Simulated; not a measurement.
# Rb_Al in AlN (F-43m), charge +1, part 2 of 2

One charge state (+1) of a substitutional impurity in AlN (F-43m), run in a cell of 54 host atoms with 1 Al taken out and 1 Rb put in.

Plane-wave PAW DFT, r2SCAN; relaxation and single points of a defect supercell at fixed charge in a uniform background.

So far: Starting point; Relaxation, r2SCAN.

## Step 2: Relaxation, r2SCAN (continued)

Level of this step: plane-wave PAW DFT, r2SCAN; relaxation of all atoms of a defect supercell at fixed charge in a uniform background; PAW set soft_1.

The steps of the relaxation:

```
step  energy less that of the first step (eV)  largest force component (eV/Å)
   1                                   0.0000                          5.5064
   2                                  -5.7433                          3.4307
   3                                  -7.6528                          2.2028
   4                                  -8.5212                          0.4086
   5                                  -8.5365                          0.3482
   6                                  -8.5446                          0.0684
   7                                  -8.5456                          0.0145
```

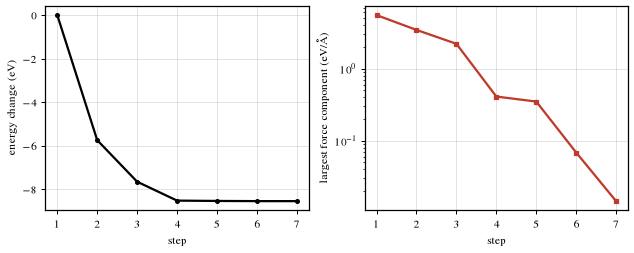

Energy and largest force along the relaxation.

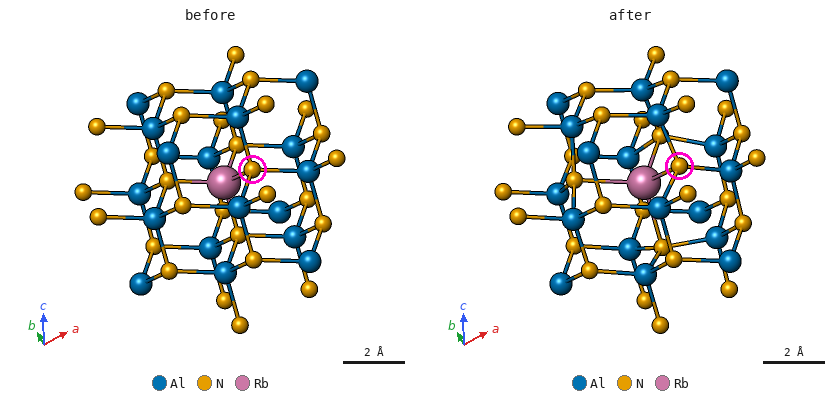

Before and after: the atoms that start within 5 Å of the centre. N30, which moves most, is ringed if it is among them.

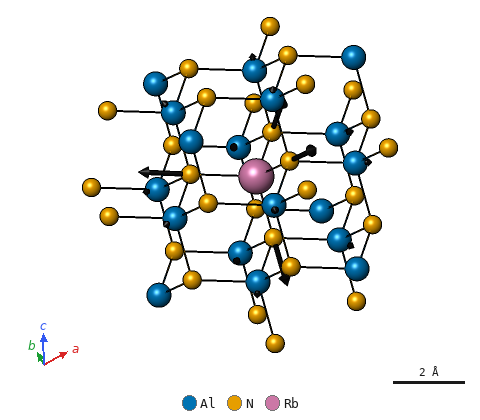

Displacements in the relaxation from the typed sites near the centre, exaggerated, the mean shift taken out; the longest in the cell stands for 0.46 Å.

The atoms that moved most (Å, from the sites as typed, ahead of the random displacement, the mean shift of all atoms taken out):

```
atom      dx      dy      dz  length
 N30  -0.263   0.273  -0.263   0.461
 N34  -0.261  -0.261   0.272   0.459
 N18   0.272  -0.262  -0.261   0.459
 N36   0.263   0.263   0.264   0.456
Al53  -0.024   0.053   0.053   0.079
Al23   0.053  -0.025   0.053   0.079
Al31   0.053   0.053  -0.024   0.078
Al29  -0.053  -0.010  -0.053   0.076
```

The largest force component ends at 0.0145 eV/Å, within the tolerance of 0.02 eV/Å. The energy fell by 8.55 eV, counted from the randomly displaced start.

Neighbours of Rb35 at the end:

```csv
atom,distance (Å)
N30,2.344
N18,2.344
N34,2.345
N36,2.370
Al29,3.146
Al17,3.147
Al33,3.147
Al25,3.163
Al47,3.163
Al13,3.164
Al51,3.164
Al5,3.165
Al21,3.166
Al31,3.181
Al53,3.182
Al23,3.183
```

## Step 3: Single point on the relaxed structure

Defect states can disperse in a cell of this size, so the energy is taken again at a 2×2×2 shifted mesh, on the relaxed structure. This run also reports how far each state near the gap is spread, and the spin density at the nuclei.

The sampling is now a 2×2×2 shifted mesh.

Input file qp1_M3.point/input.yaml:

```yaml
crystal:
  checkpoint: "../qp1_M3.relax.run"
  host: checkpoint
total_charge: 1
basis:
  ecutwfc: 500
  xc_grid: 2
hamiltonian:
  xc: r2scan
  pseudopotentials: { kind: paw, paw: { folder: soft_1 } }
kpoints:
  mp_grid: { grid: [2, 2, 2], shift: [0.5, 0.5, 0.5] }
magnetization:
  spin_polarized: true
  initial_magnetization: 3
  spin_locking: { lock_magnetization: hard }
scf:
  occupations: { method: fermi_dirac, width: 0.01 }
  max_iter: 80
output:
  forces: true
  eigenvalues: true
  charged_corrections:
    epsilon: 4.64
    static_epsilon: 8.51
    defect_position: [0.333333, 0.666667, 0.666667]
  eigenstates: { localisation: true }
  populations: true
  efg: {}
checkpoint:
  read: "../qp1_M3.relax.run"
  write: "../qp1_M3.point.run"
  compress: false
  write_wavefunctions: false
  write_every: 100000
```

Command:

```console
$ dft run input.yaml --threads 4 --pin off --max-ram 7536MiB --backend cpu --events-out ev --progress --plain --runs-dir out
```

Numbers of over 12 decimals in the logs are rounded to 6 here.

The program printed:

```text
[...]
crystal.checkpoint: the structure is that of <dir>, a `relax` run, at its step 7: its result, under r2scan at a charge of 1 e; 54 atoms read, 0 with a starting moment; crystal.structure_sha256 for this input is
Rb: output.efg is read without spin–orbit coupling, which moves field gradients at and beside such atoms by some per cent and up to a factor of two; PAW files take it under magnetization.noncollinear and magnetization.spin_orbit
[...]
Crystal: 54 atoms, lattice volume = 563.102 Å³
Basis set: ecut = 500 eV, 14331 PW (Γ), exchange–correlation on 144×144×144 points (8 copies of the dense FFT grid, shifted against one another)
Bands: 166, of which v1, the nominal top of the filled ones, is band 111 counted from 1 (110 counted from 0)
Symmetry: 1 space group operations
[...]
k-points: 4 of 8 (time reversal used)
[...]
Stability of the state it starts from, as read at its close in the collinear treatment: not read, because the mixer in use, unlike msr1, does not test its closes by its own steps (another_mixer); its run was given moments
Starting moments: Σ|m| = 3 μB on 54 of 54 sites; this step starts from the density that it was given
[...]
SCF iter  11: F=-27802.583910 eV  HF=-27802.583910 eV  |F-HF|=3.37e-8  |Δ(HF+E_count)|=   6.63e-8  Δρ=2.65e-6 (↑1.86e-6 ↓2.65e-6)  dr2=7.32e-8  dr2_τ=1.01e-9  dr2_m=4.40e-9  M=3.000 μB ∫|m|=3.327 μB  ethr=4.52e-11  ⟨swp⟩=10.2  Hψ=6088  notcnv=0
SCF 1 converged in 11 iterations: F = -27802.583910 eV  dr2 = 7.32e-8
[...]
this state was not tested for a lower state beside it, because the mixer in use, unlike msr1, does not test its closes by its own steps (another_mixer; see scf.mixing.algorithm and scf.lower_state_search)
SCF converged after 11 iterations
Magnetization: 3.0000 μB (112.0000 up, 109.0000 down)
Absolute magnetization: 3.3306 μB (∫|ρ↑−ρ↓|, with the PAW one-centre terms)
[...]
Per-site moments (μB) at R_I (Å): [(-1.0544031452580065e-5, 0.779292), (-0.000712451, 0.779438), (-4.537512332251168e-6, 0.779681), [... 51 left out ...]
Free energy (F): -27802.583910 eV
[...]
Internal energy: -27802.583910 eV  (E = F + TS)
E sigma→0 (E₀):  -27802.583910 eV
Fermi energy:    8.364732 (↑ 9.405272, ↓ 8.364732) eV
[...]
--- Forces (eV/Å), atoms counted from 1 ---
  atom   1  Al     0.01357854     0.05522508     0.05815294
  atom   2  N     -0.02641651    -0.04021114    -0.03712580
  [... 2 atoms left out ...]
  atom   5  Al     0.06969742     0.03019097     0.08252753
  [... 12 atoms left out ...]
  atom  18  N     -0.11671691    -0.05654593    -0.05953625
  [... 2 atoms left out ...]
  atom  21  Al     0.07891156     0.03939035     0.06843776
  [... 1 atom left out ...]
  atom  23  Al    -0.05184322     0.20204563    -0.04281346
  [... 6 atoms left out ...]
  atom  30  N     -0.05278275    -0.11604249    -0.05719929
  [... 2 atoms left out ...]
  atom  33  Al     0.01297261     0.01239765     0.07554974
  atom  34  N     -0.05826941    -0.05581805    -0.12552864
  atom  35  Rb     0.13325655     0.13345199     0.13952960
  atom  36  N     -0.11315538    -0.10787194    -0.11135654
  [... 14 atoms left out ...]
  atom  51  Al     0.03769831     0.07635328     0.06730865
  [... 3 atoms left out ...]
  max |Σ_I F_I| component: 5.49e-3 eV/Å
--- PAW observables at the nuclei: V_zz in 10²¹ V/m², potentials from the cell's mean, atoms counted from 1 ---
  [... 8 lines on atoms farther from the defect left out ...]
  atom   5  Al V_zz =    -1.398589   η = 0.2785   by run symmetry: allowed
            electrostatic potential = -1231.488483 V   contact ρ = 10108.339863 e/Å³   contact ρ_s (e/Å³): all electrons -0.112622, valence -0.109232
  [... 24 lines on atoms farther from the defect left out ...]
  atom  18  N  V_zz =    +5.143090   η = 0.0139   by run symmetry: allowed
[...]
atom  21  Al V_zz =    -1.397954   η = 0.2935   by run symmetry: allowed
[...]
atom  23  Al V_zz =    -1.360494   η = 0.7175   by run symmetry: allowed
[...]
atom  30  N  V_zz =    +5.147684   η = 0.0135   by run symmetry: allowed
[...]
atom  33  Al V_zz =    -1.357762   η = 0.4974   by run symmetry: allowed
[...]
atom  34  N  V_zz =    +5.200405   η = 0.0143   by run symmetry: allowed
[...]
atom  35  Rb V_zz =    +0.947493   η = 0.1120   by run symmetry: allowed
[...]
atom  36  N  V_zz =    +5.840838   η = 0.0005   by run symmetry: allowed
[...]
atom  51  Al V_zz =    -1.393731   η = 0.2960   by run symmetry: allowed
[...]
--- Charged-cell corrections in eV (Makov–Payne, q = +1.000 e, ε = 4.640 of the electrons, 8.510 with the ions) ---
[...]
E_corr1          = +0.542727  (monopole, q²α_M/2εL)
  F Makov-Payne    = n/a  (the rows are of the electrons' constant alone; dft place-levels tells what screens the charge)
[...]
--- Band table (eV; the first three rows and the last of 8) ---
[...]
[... further k-points left out ...]
--- Löwdin populations: 54 sites ---
  site symbol       q [e]    m [muB]
     0     Al      1.8718     0.0002
     1      N      6.0370    -0.0009
  [... 2 atoms left out ...]
     4     Al      1.8989    -0.0185
  [... 12 atoms left out ...]
    17      N      5.9066     0.6259
  [... 2 atoms left out ...]
    20     Al      1.8988    -0.0185
  [... 1 atom left out ...]
    22     Al      1.8989    -0.0187
  [... 6 atoms left out ...]
    29      N      5.9064     0.6266
  [... 2 atoms left out ...]
    32     Al      1.9012    -0.0175
    33      N      5.9046     0.6300
    34     Rb      7.8352     0.1130
    35      N      5.8810     0.6676
  [... 14 atoms left out ...]
    50     Al      1.8989    -0.0185
  [... 3 atoms left out ...]
  spilling = 0.008040 (of n_electrons = 221.000000)
```

The job ended after 93 s (4 threads of Arm Neoverse V2, shared host; peak memory 3 GiB; 6 min of CPU time).

Reading the cycles: dr2 is the Hartree energy of the density residual (eV), the measure of convergence; HF is the Harris–Foulkes estimate of the energy, which meets the free energy F at convergence.

Under r2SCAN at a 2×2×2 shifted mesh the largest force component on this structure is 0.20 eV/Å, so it isn't at rest in these settings.

From eigenstates.tsv, first k-point; energies on the run's zero. The participation number counts the atoms that a state is spread over, of 54; bands count from 0.

```csv
spin,band,energy (eV),occupation,participation,largest share on,share
down,103,6.746,1.00,25.3,N40,0.08
down,104,6.747,1.00,25.3,N44,0.08
down,105,6.757,1.00,14.2,N42,0.13
down,106,6.864,1.00,25.9,N32,0.10
down,107,6.865,1.00,25.6,N24,0.10
down,108,7.663,1.00,7.4,N18,0.20
down,109,8.915,0.00,3.2,N36,0.55
down,110,8.988,0.00,4.6,N18,0.42
down,111,8.993,0.00,4.5,N30,0.35
down,112,12.070,0.00,48.6,Al9,0.03
down,113,12.220,0.00,45.3,Al9,0.04
up,106,6.596,1.00,28.5,N24,0.06
up,107,6.761,1.00,27.8,N40,0.07
up,108,6.762,1.00,27.8,N44,0.06
up,109,7.029,1.00,5.1,N36,0.41
up,110,7.205,1.00,7.4,N34,0.30
up,111,7.212,1.00,7.3,N30,0.28
up,112,12.019,0.00,48.8,Al9,0.04
up,113,12.200,0.00,45.5,Al9,0.04
up,114,12.201,0.00,45.5,Al9,0.04
up,115,12.230,0.00,52.3,Rb35,0.03
up,116,12.856,0.00,44.8,Al11,0.04
```

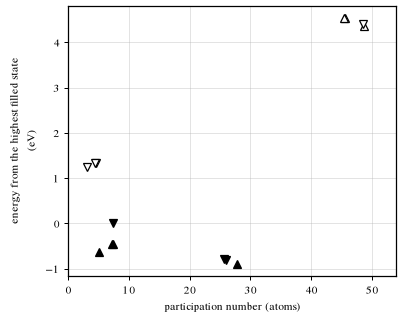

States next to the filling edge at the first k-point: energy against spread. Filled marks are occupied, open marks empty; triangles up and down are the spins.

Under r2SCAN at the first k-point of a 2×2×2 shifted mesh, the highest filled state is spin down, spread over 7 of 54 atoms, and the lowest empty one, 1.25 eV above it, is spin down, spread over 3 of 54 atoms.

Löwdin populations of the atoms near the centre, and their excess over far atoms of the same element, which can also hold differences between inequivalent host sites (the log counts sites from 0):

| atom | distance from the centre (Å) | electrons | excess |
| --- | --- | --- | --- |
| Rb35 | 0.02 | 7.835 | - |
| N34 | 2.34 | 5.905 | -0.131 |
| N36 | 2.35 | 5.881 | -0.154 |
| N18 | 2.35 | 5.907 | -0.129 |
| N30 | 2.36 | 5.906 | -0.129 |
| Al21 | 3.16 | 1.899 | 0.031 |
| Al51 | 3.16 | 1.899 | 0.031 |
| Al33 | 3.16 | 1.901 | 0.033 |

The largest moments in the atoms' spheres: N36 0.47, N34 0.44, N30 0.44, N18 0.44, Rb35 0.14, N42 0.07 μB.

Isotropic hyperfine couplings from the contact spin densities (Fermi contact term with core polarisation, no dipolar part), the largest:

| atom | isotope | distance from the centre (Å) | contact spin density (e/Å³) | A (MHz) |
| --- | --- | --- | --- | --- |
| Rb35 | 85Rb | 0.02 | 4.89 | 104.7 |
| N36 | 14N | 2.35 | 0.678 | 10.8 |
| N34 | 14N | 2.34 | 0.631 | 10.1 |
| N30 | 14N | 2.36 | 0.627 | 10.0 |
| N18 | 14N | 2.35 | 0.625 | 10.0 |
| Al23 | 27Al | 3.16 | -0.117 | -6.7 |
| Al53 | 27Al | 3.16 | -0.116 | -6.7 |
| Al31 | 27Al | 3.17 | -0.116 | -6.7 |
| Al21 | 27Al | 3.16 | -0.113 | -6.5 |
| Al51 | 27Al | 3.16 | -0.113 | -6.5 |

From the caveats of place-levels on the r2SCAN run of this state at a 2×2×2 shifted mesh, each cut to its opening words:

- charge +1 (3 μB): its alignment with the host at atomic sites is doubtful: the mean over the far sites moves by +0.1222 eV from their farther parts to their nearer, more than [...]
- charge +1 (3 μB): flagged: stability check not made

## Step 4: Outcome

| Property | Result |
| --- | --- |
| charge | +1 |
| total moment | 3.00 μB, locked in the input |
| energy gained in the first finished relaxation of this state as set up | 8.55 eV, from the randomly displaced start |
| largest displacement from the ideal sites | 0.46 Å |
| neighbours of Rb35 | N 2.34, N 2.34, N 2.34, N 2.37, Al 3.15, Al 3.15, Al 3.15, Al 3.16, Al 3.16, Al 3.16, Al 3.16, Al 3.17, Al 3.17, Al 3.18 Å |
| correction by place-levels, image charge and alignment (r2SCAN) | 0.52 eV |
| move of Rb35 off its site | 0.02 Å |
| highest filled state at the first k-point | spin down, spread over 7 of 54 atoms |
| lowest empty state at the first k-point | 1.25 eV above it, spin down, spread over 3 of 54 atoms |
| largest moment in an atom's sphere | 0.47 μB on N36; 3 others come within a tenth of that |

In words: At charge +1 the cell relaxes by 8.55 eV from its start (a figure that depends in part on that start) in its first finished relaxation; after the last one (r2SCAN) atoms stand up to 0.46 Å from the ideal sites; at the first k-point the highest filled state is spread over 7 of 54 atoms and the lowest empty one lies 1.25 eV above it. place-levels (r2SCAN) holds charge +1 at 3 μB (lowest) and 1 μB (0.11 eV over the lowest), and puts (+1/0) at 1.38 eV above the valence top, with a gap of 3.92 eV. The energy fell by 8.546 eV from the randomly displaced start; against the sites as typed, N30 ends farthest off, by 0.46 Å, once the mean shift is taken out. Against a neutral run at the same places, place-levels reads the difference in charge as narrow (1.05 Å where it is widest against the cell, wide from 1.31 Å); the carrier so read can be that of either run. Limits: r2SCAN makes the gap too small and tends to spread out bound carriers; force components of up to 0.20 eV/Å remain in a run at the final settings.

[Logs are printed without paths, hosts, clocks, repeated set-up lines and the standing remarks that a program may print on its own settings, such as how far it seeks lower states.]

[Hosts, paths, dates, database ids (printed as entryN), source tags and the programs' standing remarks are cut or masked in the printed files.]

[A defect's name tells the site on which it was built; relaxed atoms can leave that site.]

[For some hosts the program warned that the k-mesh of the response run may be too coarse for force constants and the static dielectric constant; such warnings are not shown here.]
